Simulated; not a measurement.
Run report: C10S, geometry relaxation (part 1 of 2)

The run: geometry relaxation of C10S (slab, 11 atoms in the cell). Method and program: DFT PBE, scalar-relativistic, plane waves, PAW, PAW set soft_1, no spin polarisation.

The structure derives from a Materials Project entry. The input holds or restrains some coordinates. Forces given for the steps count only the free coordinates. Figures and captions count atoms from 1; the log counts them from 0 in places.

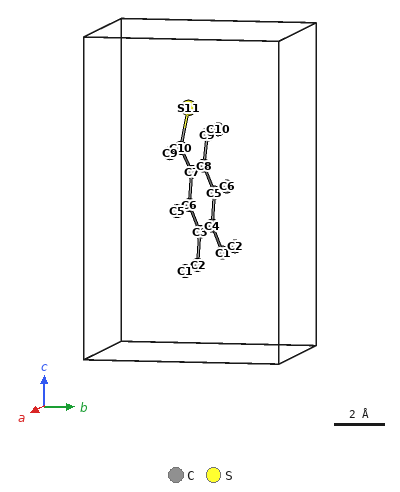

**Figure 1.** The input geometry (ball-and-stick view of the cell of the calculation, with the vacuum cut short, seen slightly off an axis; neighbours outside the cell are drawn fainter; atoms are numbered from 1 in the order of the input). An atom can appear more than once, as a periodic image. Near neighbours in the periodic cell (some may lie outside the picture): C has 2 C at 1.24 to 1.42 Å; C has 3 C at 1.39 to 1.44 Å; C has 2 C at 1.24 to 1.39 Å and 1 S at 1.74 Å; S has 1 C at 1.74 Å.

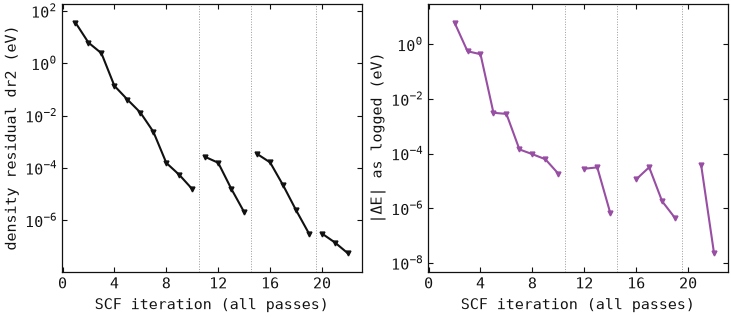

**Figure 2.** Convergence of the self-consistent field: density residual dr2 and size of the energy change against the SCF iteration. The dotted lines part the SCF passes of the relaxation: geometry steps, rejected trials and re-solves on a re-selected basis. The passes take 10, 4, 5 and 3 iterations.

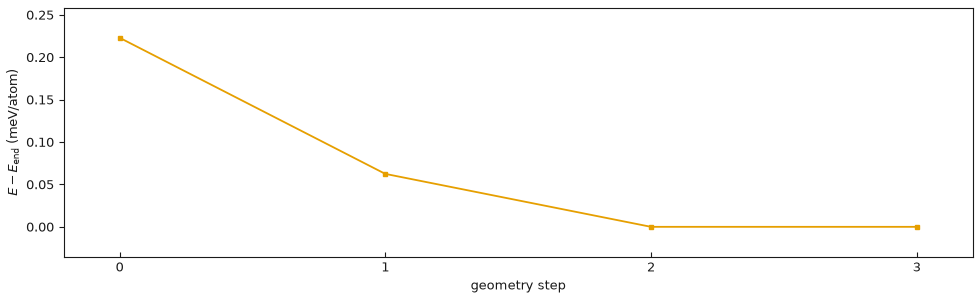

**Figure 3.** Progress of the restrained relaxation, step by step (the first geometry is step 0 here and step 1 in the log).

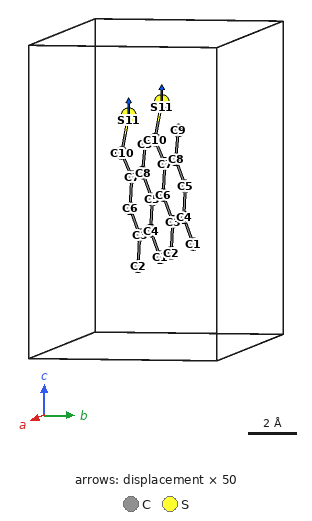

**Figure 4.** The starting structure with the displacements as blue arrows, magnified 50 times (ball-and-stick view of the 2 repeat of the cell, with the vacuum cut short, seen slightly off an axis). The largest move is that of S11, 0.015 Å. C stays in place. The cell doesn't change. Among the contacts that change: C10–S11 1.736 → 1.749 Å. Over 3 geometry steps the energy falls by 0.2 meV per atom. The largest force component goes from 0.32 to 0.0022 eV/Å. (Atoms are counted from 1 in the order of the input.)

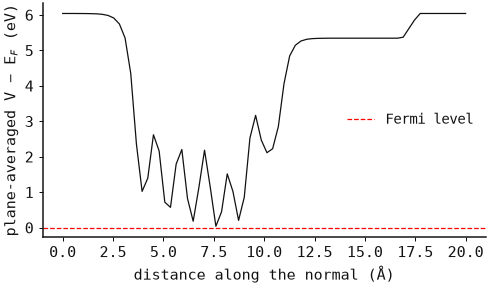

**Figure 5.** Plane average of the electrostatic potential energy of an electron across the cell, from the Fermi level. The vacuum level lies 5.34 eV above the Fermi level on the upper side and 6.04 eV on the lower.

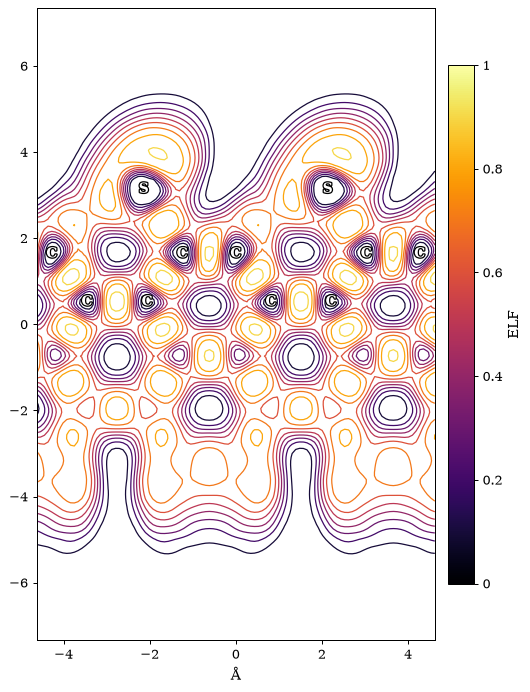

**Figure 6.** ELF on the (010) plane of the calculation cell, a cut from vacuum to vacuum. Atoms in the plane: C and S. C–C (1.24 Å): the ELF peaks at about 0.90 between the atoms (inside overlapping PAW spheres, so only a guide); a multiple bond by its length, whose ELF region spreads away from the axis. C–S (1.75 Å): the ELF peaks at about 0.90 between the atoms (a covalent bond). C–C (1.39 Å): the ELF peaks at about 0.95 between the atoms (localised, shared-pair bonding). Core electrons are frozen (PAW), so the fields are smoothed inside the atomic spheres.

The input that produced these results follows, with the program's output.

## The input
```yaml
crystal:
  lattice:
    - [4.2718357705, 0.0, 0.0]
    - [-2.1359178852, 8.6110540228, 0.0]
    - [0.0, 0.0, 20.2788015587]
  atoms:
    - { symbol: C, position: [0.1564123854, 0.9794914374, 0.1972503152] }
    - { symbol: C, position: [0.823079052, 0.9794914374, 0.1972503152] }
    - { symbol: C, position: [0.6461581041, 0.9589828748, 0.2574344417] }
    - { symbol: C, position: [0.3128247708, 0.9589828748, 0.2574344417] }
    - { symbol: C, position: [0.1338042381, 0.9383827998, 0.3175270229] }
    - { symbol: C, position: [0.804577907, 0.9383826011, 0.3175270277] }
    - { symbol: C, position: [0.6222260717, 0.917668626, 0.3778997877] }
    - { symbol: C, position: [0.2954419668, 0.9176686383, 0.3778996956] }
    - { symbol: C, position: [0.0947392598, 0.8987954532, 0.432904798] }
    - { symbol: C, position: [0.8040521936, 0.8987947219, 0.4329053437] }
    - { symbol: S, position: [0.5947392598, 0.8987954532, 0.5062609374] }
basis:
  ecutwfc: 420
kpoints:
  mp_grid: { grid: [7, 3, 1] }
hamiltonian:
  xc: pbe
  pseudopotentials: { kind: paw, paw: { folder: soft_1 } }
scf:
  occupations: { method: gaussian, width: 0.1 }
output:
  forces: true
  eigenvalues: true
  write_density: true
  write_potential: true
  elf: true
  volumetric_format: npy
relax:
  adjacent_minimum: "off"
  f_tol: 0.025
  max_steps: 16
  constraints: [{ sites: [0, 1, 2, 3, 4, 5, 6, 7, 8, 9] }, { sites: [10], fix: xy }]
efield:
  axis: 3
  dipole_correction: true
  ramp_width: 0.04
```

Launch command:
```bash
dft run input.yaml --threads 2 --pin off --max-ram 6144MiB --backend cpu --events-out ev --progress --plain --runs-dir out
```

## Output
```
Engine: dft, aarch64-unknown-linux-gnu
Pseudopotentials: kind: paw
Pseudopotential: C, paw, valence charge 4, recommended cutoff 420 eV (normal), [file]
Pseudopotential: S, paw, valence charge 6, recommended cutoff 420 eV (normal), [file]
Functional definition: PBE
  parameter kappa = 0.804
  parameter beta = 0.06672455060314922
  exchange = pbe_x(kappa = kappa, mu = beta*pi^2/3)
  correlation = pbe_c(beta = beta)
Crystal: 11 atoms, lattice volume = 745.956 Å³
Basis set: ecut = 420 eV, 14525 PW (Γ), exchange–correlation on 60×120×288 points (8 copies of the dense FFT grid, shifted against one another)
Bands: 34, of which v1, the nominal top of the filled ones, is band 23 counted from 1 (22 counted from 0)
Symmetry: 1 space group operations
Space group: P1 (ITA 1), of the structure as read, at distance tolerance 9.1e-5 Å
k-points: 11 of 21 (time reversal used)
Non-local potential: C, projectors of the file, l = 0: 2, l = 1: 2, l = 2: 1
Non-local potential: S, projectors of the file, l = 0: 2, l = 1: 2, l = 2: 1
PAW form: soft (Blöchl's): semilocal exchange-correlation on the pseudo side does not see the compensation charge
PAW one-centre angular grid: C, 110 points (default); XC on 64 Gauss nodes
PAW one-centre angular grid: S, 110 points (default); XC on 64 Gauss nodes
Initial density: superposition of atomic densities (neutral atoms: chi_scale 0, normalization atom)
Initial wavefunctions: pseudopotential atomic-orbital guess
Functional: x = pbe(κ = 0.804, μ = 0.2195149727645171), c = pbe(β = 0.06672455060314922)
SCF iter   1: F=—  HF=-3409.564985 eV  |F-HF|=—  |Δ(HF+E_count)|=         —  Δρ=5.08e-2  dr2=3.53e1  ethr=3.10e-3  p=-0.000 e·Å  D=-1.15e-7 V/Å  ΔV_dip=0.00 eV  dr2_dipole=3.73e0  V_vac-E_F(+/−)=7.75/7.75 eV  ⟨swp⟩=8.5  Hψ=2228  notcnv=0  defer=14
efield: sawtooth ramp at fractional position 0.8318 (placed from the atoms, in the widest stretch of the axis that holds none; the zero of the levels goes with the place), width 0.0400; the density the first Hamiltonian is built on has a dipole p = -0.000 e·Å; the dipole correction subtracts the counter field D = -1.15e-7 V/Å, which shifts the + side's vacuum level by +0.00 eV against the − side's; the planar-averaged density in the ramp window peaks in size at 2.8e-7 e/Å³
preconditioner: auto → LDOS  [metal: Δε(μ)=0.000 eV  Ē_g=12.438 eV  σ=0.100 eV  W_gap=0.00  n_scr=62 (ndim 8)  ℏωp=8.7 eV  f_vac=0.746  D(μ)=10.37/eV (n_scr^D=50)  β→1.0]
SCF iter   2: F=—  HF=-3403.344533 eV  |F-HF|=—  |Δ(HF+E_count)|=    6.22e0  Δρ=3.01e-2  dr2=6.09e0  ethr=3.10e-3  p=-0.047 e·Å  D=-1.15e-2 V/Å  ΔV_dip=0.23 eV  dr2_dipole=5.45e-2  V_vac-E_F(+/−)=6.39/6.15 eV  ⟨swp⟩=4.0  Hψ=1064  notcnv=0  defer=59
SCF iter   3: F=—  HF=-3402.787477 eV  |F-HF|=—  |Δ(HF+E_count)|=   5.57e-1  Δρ=1.21e-2  dr2=2.39e0  ethr=3.10e-3  p=0.249 e·Å  D=6.03e-2 V/Å  ΔV_dip=-1.22 eV  dr2_dipole=2.83e-1  V_vac-E_F(+/−)=5.33/6.55 eV  ⟨swp⟩=3.6  Hψ=877  notcnv=0  defer=61
SCF iter   4: F=—  HF=-3402.352636 eV  |F-HF|=—  |Δ(HF+E_count)|=   4.35e-1  Δρ=3.73e-3  dr2=1.36e-1  ethr=3.10e-3  p=0.115 e·Å  D=2.80e-2 V/Å  ΔV_dip=-0.57 eV  dr2_dipole=6.67e-3  V_vac-E_F(+/−)=5.54/6.11 eV  ⟨swp⟩=3.1  Hψ=616  notcnv=0  defer=61
SCF iter   5: F=—  HF=-3402.355741 eV  |F-HF|=—  |Δ(HF+E_count)|=   3.11e-3  Δρ=1.78e-3  dr2=4.09e-2  ethr=2.95e-4  p=0.138 e·Å  D=3.34e-2 V/Å  ΔV_dip=-0.68 eV  dr2_dipole=5.75e-3  V_vac-E_F(+/−)=5.42/6.10 eV  ⟨swp⟩=3.2  Hψ=661  notcnv=0  defer=54
SCF iter   6: F=—  HF=-3402.352914 eV  |F-HF|=—  |Δ(HF+E_count)|=   2.83e-3  Δρ=7.85e-4  dr2=1.30e-2  ethr=8.88e-5  p=0.143 e·Å  D=3.47e-2 V/Å  ΔV_dip=-0.70 eV  dr2_dipole=3.05e-3  V_vac-E_F(+/−)=5.38/6.08 eV  ⟨swp⟩=2.6  Hψ=561  notcnv=0  defer=54
SCF iter   7: F=—  HF=-3402.353056 eV  |F-HF|=—  |Δ(HF+E_count)|=   1.42e-4  Δρ=3.91e-4  dr2=2.41e-3  ethr=2.82e-5  p=0.149 e·Å  D=3.60e-2 V/Å  ΔV_dip=-0.73 eV  dr2_dipole=3.68e-4  V_vac-E_F(+/−)=5.34/6.07 eV  ⟨swp⟩=1.3  Hψ=346  notcnv=0  defer=54
SCF iter   8: F=—  HF=-3402.352961 eV  |F-HF|=—  |Δ(HF+E_count)|=   9.49e-5  Δρ=1.39e-4  dr2=1.55e-4  ethr=5.25e-6  p=0.150 e·Å  D=3.63e-2 V/Å  ΔV_dip=-0.74 eV  dr2_dipole=1.77e-5  V_vac-E_F(+/−)=5.32/6.06 eV  ⟨swp⟩=2.8  Hψ=523  notcnv=0  defer=54
SCF iter   9: F=—  HF=-3402.353023 eV  |F-HF|=—  |Δ(HF+E_count)|=   6.19e-5  Δρ=7.62e-5  dr2=5.44e-5  ethr=3.36e-7  p=0.148 e·Å  D=3.59e-2 V/Å  ΔV_dip=-0.73 eV  dr2_dipole=1.43e-6  V_vac-E_F(+/−)=5.32/6.05 eV  ⟨swp⟩=2.3  Hψ=548  notcnv=0  defer=54
SCF iter  10: F=-3402.353037 eV  HF=-3402.353042 eV  |F-HF|=4.13e-6  |Δ(HF+E_count)|=   1.83e-5  Δρ=3.95e-5  dr2=1.55e-5  ethr=3.40e-8  p=0.146 e·Å  D=3.55e-2 V/Å  ΔV_dip=-0.72 eV  dr2_dipole=2.20e-9  V_vac-E_F(+/−)=5.32/6.04 eV  ⟨swp⟩=31.5  Hψ=5169  notcnv=0
SCF 1 converged in 10 iterations: F = -3402.353037 eV  dr2 = 1.55e-5
  greatest PAW one-centre occupation: 0.870 electrons in one spin orbital (limit 2), on the S atom at site 10 (counted from 0), in its partial waves of l = 0
relax step   1: F+E_penalty+E_count = -3402.35303747 eV  Δ(F+E_penalty+E_count) = +0.000e0 eV  max|allowed force component| = 3.208e-1 eV/Å  Δτ_max = 0.0000 Å  (10 SCF iters, dr2 threshold 1.56e-5 eV, accepted)
Initial density: handed on by an earlier stage of this run
Initial wavefunctions: those handed on with the density
iter 1 solved again at ethr=5.74e-7 eV; its pass at ethr=3.10e-3 eV (dr2=2.64e-4 eV) is discarded
SCF iter   1: F=—  HF=-3402.354807 eV  |F-HF|=—  |Δ(HF+E_count)|=         —  Δρ=1.79e-4  dr2=2.63e-4  ethr=5.74e-7  p=0.146 e·Å  D=3.55e-2 V/Å  ΔV_dip=-0.72 eV  dr2_dipole=5.24e-5  V_vac-E_F(+/−)=5.32/6.04 eV  ⟨swp⟩=2.5  Hψ=1303  notcnv=0  defer=16
efield: sawtooth ramp at fractional position 0.8318 (handed on by an earlier solve), width 0.0400; the density the first Hamiltonian is built on has a dipole p = 0.146 e·Å; the dipole correction subtracts the counter field D = 3.55e-2 V/Å, which shifts the + side's vacuum level by -0.72 eV against the − side's; the planar-averaged density in the ramp window peaks in size at 4.7e-7 e/Å³
preconditioner: auto → LDOS  [insulator: Δε(μ)=0.505 eV  Ē_g=12.173 eV  σ=0.100 eV  W_gap=0.55  n_scr=62 (ndim 8)  ℏωp=9.2 eV  f_vac=0.767  D(μ)=3.91/eV (n_scr^D=16)  ε∞_Penn≈1.6  β→1.0]
SCF iter   2: F=—  HF=-3402.354835 eV  |F-HF|=—  |Δ(HF+E_count)|=   2.78e-5  Δρ=1.17e-4  dr2=1.57e-4  ethr=5.73e-7  p=0.143 e·Å  D=3.48e-2 V/Å  ΔV_dip=-0.71 eV  dr2_dipole=7.40e-9  V_vac-E_F(+/−)=5.34/6.04 eV  ⟨swp⟩=2.5  Hψ=589  notcnv=0  defer=16
SCF iter   3: F=—  HF=-3402.354804 eV  |F-HF|=—  |Δ(HF+E_count)|=   3.12e-5  Δρ=4.00e-5  dr2=1.62e-5  ethr=3.41e-7  p=0.144 e·Å  D=3.50e-2 V/Å  ΔV_dip=-0.71 eV  dr2_dipole=5.75e-7  V_vac-E_F(+/−)=5.33/6.04 eV  ⟨swp⟩=2.5  Hψ=558  notcnv=0  defer=16
SCF iter   4: F=-3402.354803 eV  HF=-3402.354803 eV  |F-HF|=1.59e-7  |Δ(HF+E_count)|=   6.72e-7  Δρ=1.33e-5  dr2=2.05e-6  ethr=1.40e-8  p=0.144 e·Å  D=3.50e-2 V/Å  ΔV_dip=-0.71 eV  dr2_dipole=2.22e-7  V_vac-E_F(+/−)=5.33/6.04 eV  ⟨swp⟩=20.1  Hψ=3690  notcnv=0
SCF 2 converged in 4 iterations: F = -3402.354803 eV  dr2 = 2.05e-6
relax step   2: F+E_penalty+E_count = -3402.35480296 eV  Δ(F+E_penalty+E_count) = -1.765e-3 eV  max|allowed force component| = 1.688e-1 eV/Å  Δτ_max = 0.0072 Å  (4 SCF iters, dr2 threshold 6.43e-6 eV, accepted)
```

A run of the PBE relaxation behind this (11 atoms in its input) took 65 s on 2 threads of Arm Neoverse V1, with a peak memory of 0.88 GiB. The host was shared, so the time is rough. The program was a development build.
